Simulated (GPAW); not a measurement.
# X-ray absorption near the Se K edge of TaSe₂: what the core hole does

TaSe₂, trigonal, space group R3̄m (No. 166), with a = 3.437 Å and c = 19.210 Å. The absorbing Se atom has three Ta at 2.55 Å as nearest neighbours. The Se K edge was computed with LDA in GPAW, from dipole transitions into the empty bands. The lines are broadened by a Gaussian of 2.33 eV full width that widens to 3.5 eV at 25 eV.

Both curves are for the same site and scaled to the same mean over the first 20 eV, so a change of the whole doesn't show. Each counts energy from its own Fermi level.

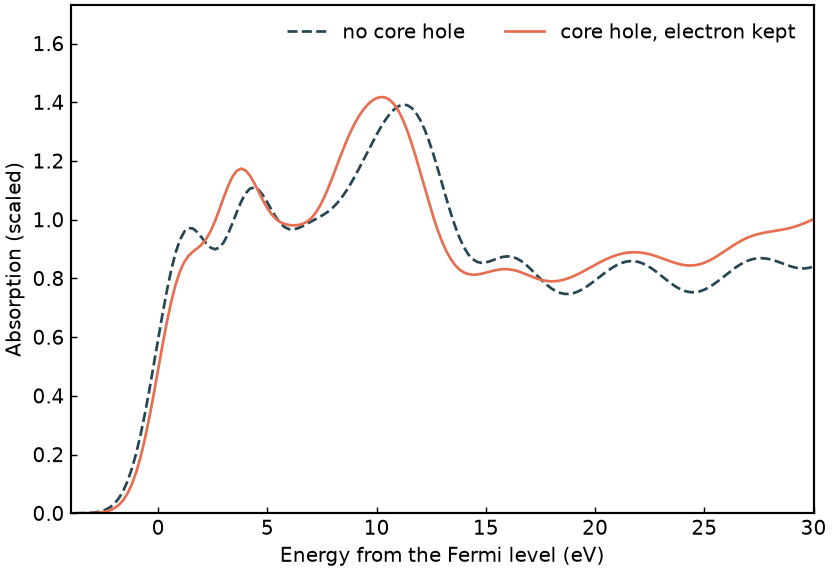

Point by point the curves differ by up to 15 % of the greatest height. A strong maximum moves from 4.4 to 3.8 eV. The cell is small for a core hole: its images are 6.0 Å away. TaSe₂ normally takes another structure (P6₃/mmc).

Run times and hardware (GPAW, LDA, TaSe2, cutoff 430 eV), all on 4 MPI ranks of AMD EPYC 9R14 (Zen 4), shared host:

| run | atoms | k-mesh | spectrum's k-mesh | empty bands | core hole | wall time |
| --- | --- | --- | --- | --- | --- | --- |
| SCF | 3 | 8×8×8 | – | – | – | 37 s |
| core-level spectrum | 3 | 11×11×11 | 7×7×7 | 47 | – | 1.8 min |
| core-level spectrum | 9 | 4×4×3 | 4×4×4 | 135 | XCH | 79 s |
